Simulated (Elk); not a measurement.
# KZnF3 (Pm-3m): optical spectra by all-electron TDDFT kernels and BSE

Aim: the absorption spectrum of KZnF3 (Pm-3m) from independent particles, RPA, two TDDFT kernels and the Bethe-Salpeter equation.

Method: PBE with a scissors shift, linear response and BSE, all-electron APW+lo, in Elk 11.2.3 (patched build).

## Step 1: The starting structure

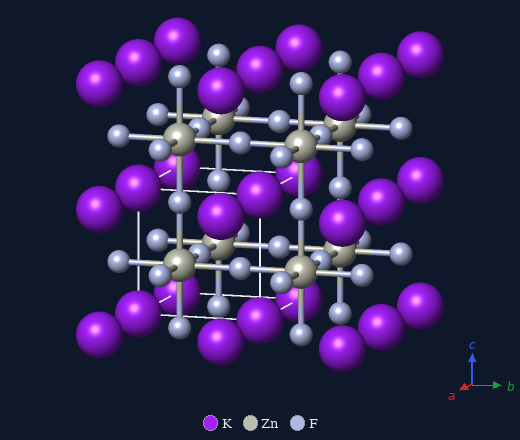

The starting structure, seen slightly off an axis (potassium purple, zinc light grey, fluorine light blue). 2×2×2 cells are drawn. Some periodic images of atoms are drawn too.

The cell and positions come from the Crystallography Open Database and are kept as given unless a step says otherwise.

## Step 2: Ground state

The input, elk.in:

```
tasks
  0

xctype
  20

rgkmax
  8.5

gmaxvr
  18.0

lmaxapw
  10

lmaxo
  8

nxlo
  2

lorbcnd
  .true.

autolinengy
  .true.

tshift
  .false.

ngridk
  6 6 6

swidth
  0.0005

maxscl
  80

sppath
  './'

avec
  7.6533908047 0.0000000000 0.0000000000
  0.0000000000 7.6533908047 0.0000000000
  0.0000000000 0.0000000000 7.6533908047

atoms
  3
  'K.in'
  1
  0.0000000000 0.0000000000 0.0000000000
  'Zn.in'
  1
  0.5000000000 0.5000000000 0.5000000000
  'F.in'
  3
  0.5000000000 0.5000000000 0.0000000000
  0.0000000000 0.5000000000 0.5000000000
  0.5000000000 0.0000000000 0.5000000000
```

Launch:

```bash
> OMP_NUM_THREADS=4 elk > log
```

Numbers of over 12 decimals in the logs are rounded to 6 here.

Log:

```text
┌─────────────────────────┐
│ Elk code version 11.2.3 │
└─────────────────────────┘

All units are atomic (Hartree, Bohr, etc.)

┌─────────────────────────────────────────────────┐
│ Ground-state run starting from atomic densities │
└─────────────────────────────────────────────────┘

Lattice vectors :
   7.653390805       0.000000000       0.000000000
   0.000000000       7.653390805       0.000000000
   0.000000000       0.000000000       7.653390805

Reciprocal lattice vectors :
  0.8209675251       0.000000000       0.000000000
   0.000000000      0.8209675251       0.000000000
   0.000000000       0.000000000      0.8209675251

Unit cell volume      :    448.2927040
Brillouin zone volume :   0.5533219953

Muffin-tin inner radius fraction :   0.1000000000E-01

Nuclei treated as point charges

Species : 1 (K)
 parameters loaded from : K.in
 name : potassium
 nuclear charge    :   -19.00000000
 electronic charge :    19.00000000
 atomic mass :    71271.84090
 muffin-tin radius :    2.400000000
 number of radial points in muffin-tin :    993
 inner part over the whole radius :   0.9891652203E-02
 number on inner part of muffin-tin    :    697
 approximate nuclear radius :   0.6514746337E-04
 number of mesh points to nuclear radius :    319
 atomic positions (lattice), magnetic fields (Cartesian) :
  1 :   0.00000000  0.00000000  0.00000000    0.00000000  0.00000000  0.00000000

Species : 2 (Zn)
 parameters loaded from : Zn.in
 name : zinc
 nuclear charge    :   -30.00000000
 electronic charge :    30.00000000
 atomic mass :    119233.3130
 muffin-tin radius :    2.060015674
 number of radial points in muffin-tin :    993
 inner part over the whole radius :   0.9978851842E-02
 number on inner part of muffin-tin    :    699
 approximate nuclear radius :   0.7484757725E-04
 number of mesh points to nuclear radius :    341
 atomic positions (lattice), magnetic fields (Cartesian) :
  1 :   0.50000000  0.50000000  0.50000000    0.00000000  0.00000000  0.00000000

Species : 3 (F)
 parameters loaded from : F.in
 name : fluorine
 nuclear charge    :   -9.000000000
 electronic charge :    9.000000000
 atomic mass :    34631.97045
 muffin-tin radius :    1.716679728
 number of radial points in muffin-tin :    593
 inner part over the whole radius :   0.9922729441E-02
 number on inner part of muffin-tin    :    408
 approximate nuclear radius :   0.5278478738E-04
 number of mesh points to nuclear radius :    176
 atomic positions (lattice), magnetic fields (Cartesian) :
  1 :   0.50000000  0.50000000  0.00000000    0.00000000  0.00000000  0.00000000
  2 :   0.00000000  0.50000000  0.50000000    0.00000000  0.00000000  0.00000000
  3 :   0.50000000  0.00000000  0.50000000    0.00000000  0.00000000  0.00000000

Total number of atoms per unit cell :    5
Total muffin-tin volume :    158.0980359
[...]
Coulomb potential           :     -4085.6050834164
 nuclear-nuclear             :     -406.20461332670
 electron-nuclear            :     -5712.3798141030
 Hartree                     :      818.64375635139
 Madelung                    :     -3257.1381293701
 xc potential                :     -187.39002854132
 exchange                    :     -133.83285565401
 correlation                 :     -3.144203
 electron entropic           :    -0.11095593609342E-11
 total energy                :     -2698.7968474413

Difference between fixed linearisation and Fermi energies (dlefe) :  -0.1817213000

Density of states at Fermi energy :   0.2001345508E-06
 (states/Hartree/unit cell)

Estimated indirect band gap :   0.1340354046
 from k-point 19 to k-point 1
Estimated direct band gap   :   0.1952473002
 at k-point 1

Charges :
 core                        :    28.00000000
 valence                     :    48.00000000
 interstitial                :    4.235994304
 muffin-tins (core leakage)
  species : 1 (K)
   atom 1                    :    17.53530676     ( -0.1026395502E-06)
  species : 2 (Zn)
   atom 1                    :    28.02295269     (  0.6268549667E-03)
  species : 3 (F)
   atom 1                    :    8.735248751     ( -0.2819697560E-06)
[...]
total in muffin-tins        :    71.76400570
 total calculated charge     :    75.99924075
 total charge                :    76.00000000
 error                       :   0.7592505254E-03

[... loops left out ...]

┌──────────────────┐
│ Loop number : 16 │
└──────────────────┘

Energies :
 Fermi                       :     0.61267772680586E-01
 sum of occupied eigenvalues :     -1525.1433556350
 electron kinetic            :      2735.0585035565
 core electron kinetic       :      2410.3061332460
 Coulomb                     :     -5296.7034348284
 Coulomb potential           :     -4083.3527338607
 nuclear-nuclear             :     -406.20461332670
 electron-nuclear            :     -5707.8979678013
 Hartree                     :      817.39914629954
 Madelung                    :     -3255.0270678981
 xc potential                :     -176.84912533081
 exchange                    :     -133.35146797672
 correlation                 :     -3.145977
 electron entropic           :    -0.11095830874435E-11
 total energy                :     -2698.1423765998

Difference between fixed linearisation and Fermi energies (dlefe) :  -0.1646696918

Density of states at Fermi energy :   0.2001594033E-06
 (states/Hartree/unit cell)

Estimated indirect band gap :   0.1423753818
 from k-point 20 to k-point 1
Estimated direct band gap   :   0.2087336815
 at k-point 1

Charges :
 core                        :    28.00000000
 valence                     :    48.00000000
 interstitial                :    4.599534348
 muffin-tins (core leakage)
  species : 1 (K)
[...]
species : 2 (Zn)
[...]
species : 3 (F)
[...]
atom 2                    :    8.533319333     ( -0.2819169573E-06)
   atom 3                    :    8.533319333     ( -0.2819169573E-06)
 total in muffin-tins        :    71.40046565
 total calculated charge     :    75.99925103
 total charge                :    76.00000000
 error                       :   0.7489738968E-03

┌──────────────────────────────┐
│ Self-consistent loop stopped │
└──────────────────────────────┘

Warning : core states of species 2 leak from the muffin-tin :   0.6148077712E-03

Wrote STATE.OUT
```

It took 62 s on 4 threads of Arm Neoverse V1, shared host; peak memory 0.41 GiB.

Gap 3.87 eV, least direct gap 5.68 eV on this mesh.

## Step 3: TB09 potential

The TB09 potential is fitted to give wider gaps than a GGA at the cost of a density functional; the difference of the two least direct gaps sets the scissors shift.

Changes to elk.in since step 2:

```diff
@@ -4,3 +4,3 @@
 xctype
-  20
+  100 208 12
 
@@ -18,9 +18,3 @@
 
-nxlo
-  2
-
 lorbcnd
-  .true.
-
-autolinengy
   .true.
@@ -37,3 +31,12 @@
 maxscl
-  80
+  35
+
+mixtype
+  3
+
+epspot
+  1.e-5
+
+epsengy
+  1.0
```

Launch:

```bash
> OMP_NUM_THREADS=4 elk > log
```

Log:

```text
┌─────────────────────────┐
│ Elk code version 11.2.3 │
└─────────────────────────┘

All units are atomic (Hartree, Bohr, etc.)

┌─────────────────────────────────────────────────┐
│ Ground-state run starting from atomic densities │
└─────────────────────────────────────────────────┘

Lattice vectors :
   7.653390805       0.000000000       0.000000000
   0.000000000       7.653390805       0.000000000
   0.000000000       0.000000000       7.653390805

Reciprocal lattice vectors :
  0.8209675251       0.000000000       0.000000000
[...]
species : 2 (Zn)
[...]
species : 3 (F)
[...]
atom 2                    :    8.792730233     ( -0.2821795939E-06)
   atom 3                    :    8.792730233     ( -0.2821795939E-06)
 total in muffin-tins        :    72.18612727
 total calculated charge     :    75.99935750
 total charge                :    76.00000000
 error                       :   0.6424979181E-03

Tran-Blaha '09 constant c :    1.525013244

┌──────────────────────────────┐
│ Self-consistent loop stopped │
└──────────────────────────────┘

Warning : core states of species 2 leak from the muffin-tin :   0.4677679294E-03

Wrote STATE.OUT
[key lines of the parts left out:]
total energy                :     -2560.1648198504
```

Elapsed: 3.3 min, on 4 threads; peak memory 0.44 GiB.

Gap 7.12 eV, least direct gap 9.22 eV on this mesh. The potential's own target was not met, but the gap had settled. The shift taken is 3.539 eV.

## Step 4: Shifted mesh for spectra

Spectra converge faster on a mesh shifted off the symmetry points, so the states are solved again there.

Changes to elk.in since step 3:

```diff
@@ -4,3 +4,3 @@
 xctype
-  100 208 12
+  20
 
@@ -18,3 +18,9 @@
 
+nxlo
+  2
+
 lorbcnd
+  .true.
+
+autolinengy
   .true.
@@ -25,3 +31,3 @@
 ngridk
-  6 6 6
+  4 4 4
 
@@ -31,12 +37,9 @@
 maxscl
-  35
+  80
 
-mixtype
-  3
+vkloff
+  0.05 0.15 0.25
 
-epspot
-  1.e-5
-
-epsengy
-  1.0
+nempty
+  10
```

Launch:

```bash
> OMP_NUM_THREADS=4 elk > log
```

Log:

```text
┌─────────────────────────┐
│ Elk code version 11.2.3 │
└─────────────────────────┘

All units are atomic (Hartree, Bohr, etc.)

┌─────────────────────────────────────────────────┐
│ Ground-state run starting from atomic densities │
└─────────────────────────────────────────────────┘

Lattice vectors :
   7.653390805       0.000000000       0.000000000
   0.000000000       7.653390805       0.000000000
   0.000000000       0.000000000       7.653390805

Reciprocal lattice vectors :
  0.8209675251       0.000000000       0.000000000
[...]
species : 1 (K)
[...]
species : 2 (Zn)
[...]
species : 3 (F)
[...]
atom 2                    :    8.533330755     ( -0.2819166522E-06)
   atom 3                    :    8.533330755     ( -0.2819166522E-06)
 total in muffin-tins        :    71.40049847
 total calculated charge     :    75.99925551
 total charge                :    76.00000000
 error                       :   0.7444878788E-03

┌──────────────────────────────┐
│ Self-consistent loop stopped │
└──────────────────────────────┘

Warning : core states of species 2 leak from the muffin-tin :   0.6148113327E-03

Wrote STATE.OUT
[key lines of the parts left out:]
total energy                :     -2698.1423931441
```

Elapsed: 3.1 min, on 4 threads; peak memory 0.53 GiB; 12 min of CPU time.

Gap 4.00 eV, least direct gap 5.76 eV on this mesh.

## Step 5: Independent particles

The simplest spectrum: a sum over transitions, no local fields.

Changes to elk.in since step 4:

```diff
@@ -1,3 +1,4 @@
 tasks
-  0
+  120
+  121
 
@@ -33,8 +34,2 @@
 
-swidth
-  0.0005
-
-maxscl
-  80
-
 vkloff
@@ -44,2 +39,20 @@
   10
+
+swidth
+  0.00551
+
+scissor
+  0.13005
+
+gmaxrf
+  2.5
+
+wplot
+  364 100 0
+  0.0 0.6695
+
+optcomp
+  1 1
+  2 2
+  3 3
```

Launch:

```bash
> OMP_NUM_THREADS=4 elk > log
```

Log:

```text
┌─────────────────────────────────┐
│ Elk code version 11.2.3 started │
└─────────────────────────────────┘

Info(readinput): the functional depends on the density's gradient
 muffin-tin radial points multiplied by    2.00000
 (not where nrmtscf is given)

┌────────────────────┐
│ Current task : 120 │
└────────────────────┘
Info(checkmt): changed muffin-tin radius of species 2 (Zn) from   2.4000 to   2.0600
Info(checkmt): changed muffin-tin radius of species 3 (F) from   2.0000 to   1.7167

Info(genpmat): 1 of 64 k-points
Info(genpmat): 2 of 64 k-points
[... further progress lines ...]

Info(writepmat):
 momentum matrix elements written to file PMAT.OUT

┌────────────────────┐
│ Current task : 121 │
└────────────────────┘
Info(dielectric): 1 of 64 k-points
Info(dielectric): 3 of 64 k-points
[... further progress lines ...]

Info(dielectric):
 dielectric tensor written to EPSILON_ij.OUT
 optical conductivity written to SIGMA_ij.OUT
 for components
  i = 1, j = 1
  i = 2, j = 2
  i = 3, j = 3

┌──────────────────┐
│ Elk code stopped │
└──────────────────┘
```

It took 6.6 s on 4 threads; peak memory 0.27 GiB.

ε(0) = 2.11, tallest peak 2.19 at 16.62 eV.

## Step 6: RPA with local fields

Local fields come in through the Hartree kernel.

Changes to elk.in since step 5:

```diff
@@ -1,4 +1,3 @@
 tasks
-  120
-  121
+  320
 
@@ -47,3 +46,3 @@
 gmaxrf
-  2.5
+  1.5
 
@@ -57,2 +56,5 @@
   3 3
+
+fxctype
+  1
```

Launch:

```bash
> OMP_NUM_THREADS=4 elk > log
```

Log:

```text
┌─────────────────────────────────┐
│ Elk code version 11.2.3 started │
└─────────────────────────────────┘

Info(readinput): the functional depends on the density's gradient
 muffin-tin radial points multiplied by    2.00000
 (not where nrmtscf is given)

┌────────────────────┐
│ Current task : 320 │
└────────────────────┘
Info(checkmt): changed muffin-tin radius of species 2 (Zn) from   2.4000 to   2.0600
Info(checkmt): changed muffin-tin radius of species 3 (F) from   2.0000 to   1.7167
Info(tddftlr): 1 of 64 k-points
Info(tddftlr): 2 of 64 k-points
[... further progress lines ...]

Info(tddftlr):
 Dielectric tensor written to EPSILON_TDDFT_ij.OUT
 Inverse written to EPSINV_TDDFT_ij.OUT
 Macroscopic part written to EPSM_TDDFT_ij.OUT
 for components
  i = 1, j = 1
  i = 2, j = 2
  i = 3, j = 3

 Faraday angle parameters Δδ and Δβ written to FARADAY.OUT
 MOKE Kerr angle written to KERR_TDDFT.OUT
 Magnetic linear dichroism (MLD) spectrum written to MLD.OUT

 Note that the q-vector is zero and therefore the head of the
 tensor is a 3 × 3 matrix and the wings are 3 × ngrf matrices

┌──────────────────┐
│ Elk code stopped │
└──────────────────┘
```

Wall time 54 s (4 threads); peak memory 0.31 GiB; 3.5 min of CPU time.

ε(0) = 2.04, tallest peak 2.05 at 16.62 eV.

## Step 7: Bootstrap kernel

The bootstrap kernel is long-ranged and tied to the screening, and can bind an exciton.

Changes to elk.in since step 6:

```diff
@@ -58,3 +58,3 @@
 fxctype
-  1
+  210
```

Launch:

```bash
> OMP_NUM_THREADS=4 elk > log
```

Log:

```text
┌─────────────────────────────────┐
│ Elk code version 11.2.3 started │
└─────────────────────────────────┘

Info(readinput): the functional depends on the density's gradient
 muffin-tin radial points multiplied by    2.00000
 (not where nrmtscf is given)

┌────────────────────┐
│ Current task : 320 │
└────────────────────┘
Info(checkmt): changed muffin-tin radius of species 2 (Zn) from   2.4000 to   2.0600
Info(checkmt): changed muffin-tin radius of species 3 (F) from   2.0000 to   1.7167
Info(tddftlr): 1 of 64 k-points
Info(tddftlr): 2 of 64 k-points
[...]
Info(tddftlr): done 20 bootstrap iterations
 head of matrix v⁻¹⸍² f_xc v⁻¹⸍² :   0.3507241913
  multiplied by -4π gives α :   -4.407330171

Info(tddftlr):
 Dielectric tensor written to EPSILON_TDDFT_ij.OUT
 Inverse written to EPSINV_TDDFT_ij.OUT
 Macroscopic part written to EPSM_TDDFT_ij.OUT
 for components
  i = 1, j = 1
  i = 2, j = 2
  i = 3, j = 3

 Faraday angle parameters Δδ and Δβ written to FARADAY.OUT
 MOKE Kerr angle written to KERR_TDDFT.OUT
 Magnetic linear dichroism (MLD) spectrum written to MLD.OUT

 Note that the q-vector is zero and therefore the head of the
 tensor is a 3 × 3 matrix and the wings are 3 × ngrf matrices

┌──────────────────┐
│ Elk code stopped │
└──────────────────┘
```

Wall time 54 s (4 threads); peak memory 0.31 GiB; 3.5 min of CPU time.

ε(0) = 2.59, tallest peak 5.88 at 9.91 eV.

## Step 8: Adiabatic LDA kernel

A local kernel lacks the 1/q² term that binds excitons in a solid.

Changes to elk.in since step 7:

```diff
@@ -58,3 +58,3 @@
 fxctype
-  210
+  3
```

Launch:

```bash
> OMP_NUM_THREADS=4 elk > log
```

Log:

```text
┌─────────────────────────────────┐
│ Elk code version 11.2.3 started │
└─────────────────────────────────┘

Info(readinput): the functional depends on the density's gradient
 muffin-tin radial points multiplied by    2.00000
 (not where nrmtscf is given)

┌────────────────────┐
│ Current task : 320 │
└────────────────────┘
Info(checkmt): changed muffin-tin radius of species 2 (Zn) from   2.4000 to   2.0600
Info(checkmt): changed muffin-tin radius of species 3 (F) from   2.0000 to   1.7167
Info(tddftlr): 1 of 64 k-points
Info(tddftlr): 3 of 64 k-points
[... further progress lines ...]

Info(tddftlr):
 Dielectric tensor written to EPSILON_TDDFT_ij.OUT
 Inverse written to EPSINV_TDDFT_ij.OUT
 Macroscopic part written to EPSM_TDDFT_ij.OUT
 for components
  i = 1, j = 1
  i = 2, j = 2
  i = 3, j = 3

 Faraday angle parameters Δδ and Δβ written to FARADAY.OUT
 MOKE Kerr angle written to KERR_TDDFT.OUT
 Magnetic linear dichroism (MLD) spectrum written to MLD.OUT

 Note that the q-vector is zero and therefore the head of the
 tensor is a 3 × 3 matrix and the wings are 3 × ngrf matrices

┌──────────────────┐
│ Elk code stopped │
└──────────────────┘
```

The job ended after 58 s (4 threads; peak memory 0.31 GiB; 3.5 min of CPU time).

ε(0) = 2.09, tallest peak 2.18 at 16.62 eV.

## Step 9: Inverse dielectric matrix

The static inverse dielectric matrix screens the electron-hole attraction in the next steps.

Changes to elk.in since step 8:

```diff
@@ -1,3 +1,3 @@
 tasks
-  320
+  180
 
@@ -46,3 +46,3 @@
 gmaxrf
-  1.5
+  2.5
 
@@ -56,5 +56,2 @@
   3 3
-
-fxctype
-  3
```

Launch:

```bash
> OMP_NUM_THREADS=4 elk > log
```

Log:

```text
┌─────────────────────────────────┐
│ Elk code version 11.2.3 started │
└─────────────────────────────────┘

Info(readinput): the functional depends on the density's gradient
 muffin-tin radial points multiplied by    2.00000
 (not where nrmtscf is given)

┌────────────────────┐
│ Current task : 180 │
└────────────────────┘
Info(checkmt): changed muffin-tin radius of species 2 (Zn) from   2.4000 to   2.0600
Info(checkmt): changed muffin-tin radius of species 3 (F) from   2.0000 to   1.7167

Info(epsinv): 1 of 10 q-points
Info(epsinv): 2 of 10 q-points
[... further progress lines ...]

Info(writeepsinv):
 inverse RPA dielectric function, ϵ⁻¹(G,G',q,w), written to EPSINV.OUT

┌──────────────────┐
│ Elk code stopped │
└──────────────────┘
```

The job ended after 18 min (4 threads; peak memory 0.32 GiB; 70 min of CPU time).

[end of part 1 of 2]

[Paths, hosts, dates, memory and timing lines, banners, echoed tables and standing remarks are left out of the program output.]

[Logs are printed without paths, hosts, clocks, repeated set-up lines and the standing remarks that a program may print on its own settings, such as how far it seeks lower states.]

[Runs of the session that timed out or met a known fault of the program may be left out.]

[Hosts, paths, dates, database ids (printed as entryN), source tags and the programs' standing remarks are cut or masked in the printed files.]
